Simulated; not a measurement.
**H5InNOSi radical: single points with varied inputs**

How do the results and run time of H5InNOSi radical respond when the settings are drawn wide?

The runs use an electronic-structure code, Gaussian basis; the settings change from run to run.

### 1 The relaxed structure

The geometry comes from an earlier relaxation with PBE0-D4 in a triple-zeta def2 set; it is a stationary point, not always the lowest conformer. In takes a core potential in def2 sets; no spin-orbit term is included.

SMILES `[NH2][In][O][SiH3]`, 9 atoms, charge 0, spin multiplicity 2.

Atoms are counted from 1 here; the program's logs count them from 0.

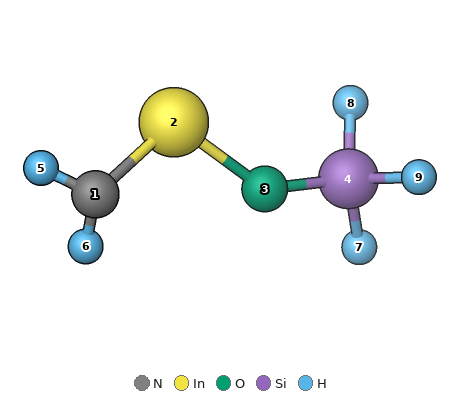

The geometry (nitrogen grey, indium yellow, oxygen teal, silicon purple, hydrogen blue); atoms are numbered from 1 in the order of the file.

### 2 PBE/def2-TZVPD

This run has charge -1, multiplicity 1, D3(BJ) dispersion, high accuracy.

File in.yaml:

```yaml
crystal:
  periodic: [false, false, false]
  atoms:
    - {symbol: N, position_ang: [-0.463985, 2.738084, -0.720737]}
    - {symbol: In, position_ang: [0.861593, 1.262789, -0.112150]}
    - {symbol: O, position_ang: [-0.122252, -0.464216, 0.161833]}
    - {symbol: Si, position_ang: [0.140732, -1.980264, 0.681001]}
    - {symbol: H, position_ang: [0.004520, 3.538218, -1.132894]}
    - {symbol: H, position_ang: [-1.093312, 2.361979, -1.426047]}
    - {symbol: H, position_ang: [-0.637453, -2.945498, -0.145092]}
    - {symbol: H, position_ang: [1.583314, -2.361776, 0.590257]}
    - {symbol: H, position_ang: [-0.273158, -2.149315, 2.103829]}
basis:
  gaussian: {orbitals: def2-TZVPD}
total_charge: -1
hamiltonian: {xc: {name: PBE}, dispersion: d3bj}
accuracy: high
output: {forces: true}
```

Command:

```bash
$ dft run in.yaml --threads 4 --pin off --events-out ev --progress --plain --max-ram 10444MiB
```

Standard output:

```text
Functional definition: PBE
  name "PBE"
  cite "Perdew, Burke & Ernzerhof, Phys. Rev. Lett. 77, 3865 (1996) doi:10.1103/PhysRevLett.77.3865"
  parent pbe
  parameter kappa = 0.804
  parameter beta = 0.06672455060314922
  exchange = pbe_x(kappa = kappa, mu = beta*pi^2/3)
  correlation = pbe_c(beta = beta)
3886 factors; integrals over basis functions are off by at most 4.1e-9 eV
mean field evaluation 1: about -16658.0079 eV, gradient 6.7e1 eV
mean field evaluation 2: about -16571.7352 eV, gradient 1.7e2 eV
mean field evaluation 4: about -16666.5156 eV, gradient 1.2e1 eV
mean field evaluation 8: about -16666.7825 eV, gradient 5.5e-1 eV
mean field evaluation 16: about -16666.7833 eV, gradient 3.8e-4 eV
mean field -16666.78325004 eV, -612.4929872875 hartree, gradient 5.5e-8 eV, S^2 0.000000; 0 other end points of the search recorded, 0 dependent functions left out
the calculation of the forces begins
reference -16666.78325505 eV, -612.4929874715 hartree; 28, 28 occupied and 193, 193 virtual orbitals, 3886 factors
Total energy: -16666.94918253 eV, -612.4990851942 hartree
Atom 0 at    -0.463985     2.738084    -0.720737 Å, force    -0.982155     0.251751     0.029873 eV/Å
Atom 1 at     0.861593     1.262789    -0.112150 Å, force     2.641578     0.954300     0.395157 eV/Å
Atom 2 at    -0.122252    -0.464216     0.161833 Å, force    -1.330999    -1.781814     0.202097 eV/Å
Atom 3 at     0.140732    -1.980264     0.681001 Å, force    -0.054171     1.126827    -0.375545 eV/Å
Atom 4 at     0.004520     3.538218    -1.132894 Å, force     0.214543     0.286576    -0.206480 eV/Å
Atom 5 at    -1.093312     2.361979    -1.426047 Å, force    -0.514554     0.074345    -0.330265 eV/Å
Atom 6 at    -0.637453    -2.945498    -0.145092 Å, force    -0.135665    -0.411904    -0.081320 eV/Å
Atom 7 at     1.583314    -2.361776     0.590257 Å, force     0.244149    -0.261150     0.042494 eV/Å
Atom 8 at    -0.273158    -2.149315     2.103829 Å, force    -0.082724    -0.238930     0.323990 eV/Å
Dipole moment:    -0.013190    -0.101153    -0.208552 e Å
```

Run time: 15 s. Hardware: 4 threads of Arm Neoverse V1, shared host; peak memory 1.2 GiB.

Largest force 2.836 eV/Å.

### 3 RPBE/def2-TZVP

in.yaml, as its differences from that of step 2:

```diff
@@ -13,6 +13,5 @@
 basis:
-  gaussian: {orbitals: def2-TZVPD}
-total_charge: -1
-hamiltonian: {xc: {name: PBE}, dispersion: d3bj}
-accuracy: high
+  gaussian: {orbitals: def2-TZVP}
+magnetization: {spin_polarized: true, initial_magnetization: 1}
+hamiltonian: {xc: {name: RPBE}}
 output: {forces: true}
```

Launched as before.

Standard output:

```text
Functional definition: RPBE
  name "RPBE"
  cite "Hammer, Hansen & Nørskov, Phys. Rev. B 59, 7413 (1999) doi:10.1103/PhysRevB.59.7413"
  cite "Perdew, Burke & Ernzerhof, Phys. Rev. Lett. 77, 3865 (1996) doi:10.1103/PhysRevLett.77.3865"
  parameter kappa = 0.804
  parameter beta = 0.06672455060314922
  exchange = rpbe_x(kappa = kappa, mu = beta*pi^2/3)
  correlation = pbe_c(beta = beta)
1166 factors; their error is unknown
mean field evaluation 1: about -16653.2001 eV, gradient 7.3e1 eV
mean field evaluation 2: about -16457.0244 eV, gradient 1.8e2 eV
mean field evaluation 4: about -16665.3228 eV, gradient 4.6e1 eV
mean field evaluation 8: about -16673.7958 eV, gradient 2.5e-1 eV
mean field evaluation 16: about -16673.7797 eV, gradient 2.8e-3 eV
mean field -16673.77967470 eV, -612.7501011515 hartree, gradient 3.2e-5 eV, S^2 0.753612; 1 other end points of the search recorded, 0 dependent functions left out
the calculation of the forces begins
reference -16673.77973155 eV, -612.7501032407 hartree; 28, 27 occupied and 151, 152 virtual orbitals, 1166 factors
Total energy: -16673.77973155 eV, -612.7501032407 hartree
Atom 0 at    -0.463985     2.738084    -0.720737 Å, force    -0.366840     0.265159     0.336728 eV/Å
Atom 1 at     0.861593     1.262789    -0.112150 Å, force     0.799411     0.190131     0.080054 eV/Å
Atom 2 at    -0.122252    -0.464216     0.161833 Å, force    -0.520321     0.188619    -0.185638 eV/Å
Atom 3 at     0.140732    -1.980264     0.681001 Å, force     0.144213    -0.579600     0.220891 eV/Å
Atom 4 at     0.004520     3.538218    -1.132894 Å, force     0.187973     0.334938    -0.199069 eV/Å
Atom 5 at    -1.093312     2.361979    -1.426047 Å, force    -0.255827    -0.131158    -0.331534 eV/Å
Atom 6 at    -0.637453    -2.945498    -0.145092 Å, force    -0.118821    -0.142517    -0.122082 eV/Å
Atom 7 at     1.583314    -2.361776     0.590257 Å, force     0.193209    -0.083656    -0.006323 eV/Å
Atom 8 at    -0.273158    -2.149315     2.103829 Å, force    -0.062997    -0.041918     0.206973 eV/Å
Dipole moment:     0.277239     0.482613    -0.296366 e Å
```

Wall time 3.5 s (4 threads of Arm Neoverse V1, shared host); peak memory 0.43 GiB.

Largest force 0.826 eV/Å, dipole 3.03 D, ⟨S²⟩ 0.754.

### 4 BHLYP/x2c-TZVPPall

Options: atoms shaken by 0.08 Å, D3(BJ) dispersion, the search for lower states set to full.

File in.yaml:

```yaml
crystal:
  periodic: [false, false, false]
  atoms:
    - {symbol: N, position_ang: [-0.461809, 2.664198, -0.673783]}
    - {symbol: In, position_ang: [0.922414, 1.375663, -0.149503]}
    - {symbol: O, position_ang: [-0.116704, -0.525467, 0.089440]}
    - {symbol: Si, position_ang: [0.130673, -1.959243, 0.659992]}
    - {symbol: H, position_ang: [0.036650, 3.425622, -1.023442]}
    - {symbol: H, position_ang: [-1.044854, 2.361774, -1.545412]}
    - {symbol: H, position_ang: [-0.622648, -2.879719, -0.153513]}
    - {symbol: H, position_ang: [1.647789, -2.356819, 0.520268]}
    - {symbol: H, position_ang: [-0.350021, -1.950153, 2.196255]}
basis:
  gaussian: {orbitals: x2c-TZVPPall}
magnetization: {spin_polarized: true, initial_magnetization: 1}
hamiltonian: {xc: {name: BHLYP}, dispersion: d3bj}
scf: {lower_state_search: full}
output: {forces: true}
```

Launched as before.

Standard output:

```text
Functional definition: BHLYP
  name "BHLYP"
  cite "Becke, J. Chem. Phys. 98, 1372 (1993) doi:10.1063/1.464304"
  cite "Becke, Phys. Rev. A 38, 3098 (1988) doi:10.1103/PhysRevA.38.3098"
  cite "Lee, Yang & Parr, Phys. Rev. B 37, 785 (1988) doi:10.1103/PhysRevB.37.785"
  parameter a = 0.5
  exchange = (1 - a)*b88_x + a*exact_x
  correlation = lyp_c
1692 factors; their error is unknown
mean field evaluation 1: about -171534.1673 eV, gradient 5.5e1 eV
mean field evaluation 2: about -171503.7358 eV, gradient 9.9e1 eV
mean field evaluation 4: about -171545.3516 eV, gradient 8.8e0 eV
mean field evaluation 8: about -171545.6532 eV, gradient 1.4e-1 eV
mean field evaluation 16: about -171546.4830 eV, gradient 3.2e-3 eV
mean field evaluation 32: about -171546.3997 eV, gradient 1.5e0 eV
mean field evaluation 64: about -171529.1453 eV, gradient 5.2e1 eV
mean field -171546.48301039 eV, -6304.2169722493 hartree, gradient 1.7e-5 eV, S^2 0.760478; 4 other end points of the search recorded, 0 dependent functions left out
the calculation of the forces begins
reference -171546.48319956 eV, -6304.2169792011 hartree; 42, 41 occupied and 192, 193 virtual orbitals, 1692 factors
Total energy: -171546.76126930 eV, -6304.2271980757 hartree
Relativity: scalar
Atom 0 at    -0.461809     2.664198    -0.673783 Å, force    -3.219516    -0.445335    -2.752476 eV/Å
Atom 1 at     0.922414     1.375663    -0.149503 Å, force     0.268662    -3.412769     0.895441 eV/Å
Atom 2 at    -0.116704    -0.525467     0.089440 Å, force     0.829822     3.267477    -0.839283 eV/Å
Atom 3 at     0.130673    -1.959243     0.659992 Å, force     1.130813    -0.683435     1.933891 eV/Å
Atom 4 at     0.036650     3.425622    -1.023442 Å, force     0.556686     1.768555    -0.418181 eV/Å
Atom 5 at    -1.044854     2.361774    -1.545412 Å, force     1.388806     0.464556     2.479033 eV/Å
Atom 6 at    -0.622648    -2.879719    -0.153513 Å, force    -0.361323    -0.715519    -0.070519 eV/Å
Atom 7 at     1.647789    -2.356819     0.520268 Å, force    -1.276273     0.174300     0.404320 eV/Å
Atom 8 at    -0.350021    -1.950153     2.196255 Å, force     0.682323    -0.417830    -1.632226 eV/Å
Dipole moment:     0.456353     0.827134    -0.403349 e Å
```

It took 24 s on 4 threads of Arm Neoverse V1, shared host; peak memory 1.3 GiB.

Largest force 4.259 eV/Å, dipole 4.93 D, ⟨S²⟩ 0.760.

### 5 r2SCAN/def2-TZVPP

Set apart from the defaults: charge -1, multiplicity 1, D3(BJ) dispersion.

File in.yaml:

```yaml
crystal:
  periodic: [false, false, false]
  atoms:
    - {symbol: N, position_ang: [-0.463985, 2.738084, -0.720737]}
    - {symbol: In, position_ang: [0.861593, 1.262789, -0.112150]}
    - {symbol: O, position_ang: [-0.122252, -0.464216, 0.161833]}
    - {symbol: Si, position_ang: [0.140732, -1.980264, 0.681001]}
    - {symbol: H, position_ang: [0.004520, 3.538218, -1.132894]}
    - {symbol: H, position_ang: [-1.093312, 2.361979, -1.426047]}
    - {symbol: H, position_ang: [-0.637453, -2.945498, -0.145092]}
    - {symbol: H, position_ang: [1.583314, -2.361776, 0.590257]}
    - {symbol: H, position_ang: [-0.273158, -2.149315, 2.103829]}
basis:
  gaussian: {orbitals: def2-TZVPP}
total_charge: -1
hamiltonian: {xc: {name: r2SCAN}, dispersion: d3bj}
output: {forces: true}
```

Launched as before.

Standard output:

```text
Warning: the engine holds no damping parameters fitted to this dispersion correction and functional, so the run takes those fitted to r2scan beside the three-body term, which d3bj leaves out (hamiltonian.dispersion, under Limitations)
Functional definition: r2SCAN
  name "r2SCAN"
  cite "Furness, Kaplan, Ning, Perdew & Sun, J. Phys. Chem. Lett. 11, 8208 (2020) doi:10.1021/acs.jpclett.0c02405"
  cite "Furness, Kaplan, Ning, Perdew & Sun, J. Phys. Chem. Lett. 11, 9248 (2020) doi:10.1021/acs.jpclett.0c03077"
  parent r2scan
  parameter k0 = 0.174
  parameter k1 = 0.065
  parameter a1 = 4.9479
  exchange = r2scan_x(k0 = k0, k1 = k1, a1 = a1)
  correlation = r2scan_c
1277 factors; their error is unknown
mean field evaluation 1: about -16667.0966 eV, gradient 6.1e1 eV
mean field evaluation 2: about -16615.4831 eV, gradient 1.4e2 eV
mean field evaluation 4: about -16673.8981 eV, gradient 1.4e1 eV
mean field evaluation 8: about -16674.2093 eV, gradient 2.4e-1 eV
mean field evaluation 16: about -16674.1898 eV, gradient 4.2e-3 eV
mean field -16674.18983926 eV, -612.7651744210 hartree, gradient 6.1e-5 eV, S^2 0.000000; 0 other end points of the search recorded, 0 dependent functions left out
the calculation of the forces begins
reference -16674.18985948 eV, -612.7651751639 hartree; 28, 28 occupied and 196, 196 virtual orbitals, 1277 factors
Total energy: -16674.23693484 eV, -612.7669051515 hartree
Atom 0 at    -0.463985     2.738084    -0.720737 Å, force    -1.049828     0.192031    -0.303950 eV/Å
Atom 1 at     0.861593     1.262789    -0.112150 Å, force     2.693411     0.954950     0.436069 eV/Å
Atom 2 at    -0.122252    -0.464216     0.161833 Å, force    -1.231711    -2.247961     0.367836 eV/Å
Atom 3 at     0.140732    -1.980264     0.681001 Å, force    -0.137386     1.686385    -0.569212 eV/Å
Atom 4 at     0.004520     3.538218    -1.132894 Å, force     0.042923    -0.038863    -0.090634 eV/Å
Atom 5 at    -1.093312     2.361979    -1.426047 Å, force    -0.308224     0.277497    -0.090118 eV/Å
Atom 6 at    -0.637453    -2.945498    -0.145092 Å, force    -0.037538    -0.329797     0.029183 eV/Å
Atom 7 at     1.583314    -2.361776     0.590257 Å, force     0.056268    -0.245324     0.065542 eV/Å
Atom 8 at    -0.273158    -2.149315     2.103829 Å, force    -0.027916    -0.248918     0.155285 eV/Å
Dipole moment:    -0.052491    -0.052918    -0.241990 e Å
```

It took 4.3 s on 4 threads of Arm Neoverse V1, shared host; peak memory 0.43 GiB.

Largest force 2.891 eV/Å.

### 6 SPW92/def2-SVPD

This run has charge +1, multiplicity 1.

in.yaml, as its differences from that of step 5:

```diff
@@ -13,5 +13,5 @@
 basis:
-  gaussian: {orbitals: def2-TZVPP}
-total_charge: -1
-hamiltonian: {xc: {name: r2SCAN}, dispersion: d3bj}
+  gaussian: {orbitals: def2-SVPD}
+total_charge: 1
+hamiltonian: {xc: {name: SPW92}}
 output: {forces: true}
```

Launched as before.

Standard output:

```text
Functional definition: SPW92
  name "SPW92"
  cite "Dirac, Proc. Camb. Phil. Soc. 26, 376 (1930) doi:10.1017/S0305004100016108"
  cite "Slater, Phys. Rev. 81, 385 (1951) doi:10.1103/PhysRev.81.385"
  cite "Perdew & Wang, Phys. Rev. B 45, 13244 (1992) doi:10.1103/PhysRevB.45.13244"
  exchange = slater_x
  correlation = pw_c
1261 factors; their error is unknown
mean field evaluation 1: about -16553.3983 eV, gradient 1.3e2 eV
mean field evaluation 2: about -16285.7644 eV, gradient 2.7e2 eV
mean field evaluation 4: about -16543.3192 eV, gradient 1.3e2 eV
mean field evaluation 8: about -16589.1259 eV, gradient 7.7e0 eV
mean field evaluation 16: about -16589.3624 eV, gradient 1.5e-1 eV
mean field evaluation 32: about -16589.2561 eV, gradient 1.9e0 eV
mean field -16589.36246980 eV, -609.6478260914 hartree, gradient 1.2e-5 eV, S^2 0.000000; 2 other end points of the search recorded, 0 dependent functions left out
the calculation of the forces begins
reference -16589.36252805 eV, -609.6478282319 hartree; 27, 27 occupied and 112, 112 virtual orbitals, 1261 factors
Total energy: -16589.36252805 eV, -609.6478282319 hartree
Atom 0 at    -0.463985     2.738084    -0.720737 Å, force     0.846566    -0.302526     1.138355 eV/Å
Atom 1 at     0.861593     1.262789    -0.112150 Å, force    -1.594933    -0.323962    -0.357559 eV/Å
Atom 2 at    -0.122252    -0.464216     0.161833 Å, force     0.552217     2.297864    -0.690475 eV/Å
Atom 3 at     0.140732    -1.980264     0.681001 Å, force     0.321545    -2.167720     1.343146 eV/Å
Atom 4 at     0.004520     3.538218    -1.132894 Å, force     0.340512     0.831942    -0.253401 eV/Å
Atom 5 at    -1.093312     2.361979    -1.426047 Å, force    -0.416635    -0.545402    -0.669198 eV/Å
Atom 6 at    -0.637453    -2.945498    -0.145092 Å, force    -0.228868     0.009171    -0.471647 eV/Å
Atom 7 at     1.583314    -2.361776     0.590257 Å, force     0.241846     0.028878    -0.187784 eV/Å
Atom 8 at    -0.273158    -2.149315     2.103829 Å, force    -0.062249     0.171755     0.148561 eV/Å
Dipole moment:     0.360043     0.471834    -0.299664 e Å
```

It took 1.4 s on 4 threads of Arm Neoverse V1, shared host; peak memory 0.43 GiB.

Largest force 2.570 eV/Å.

(Continued in part 2 of 2.)
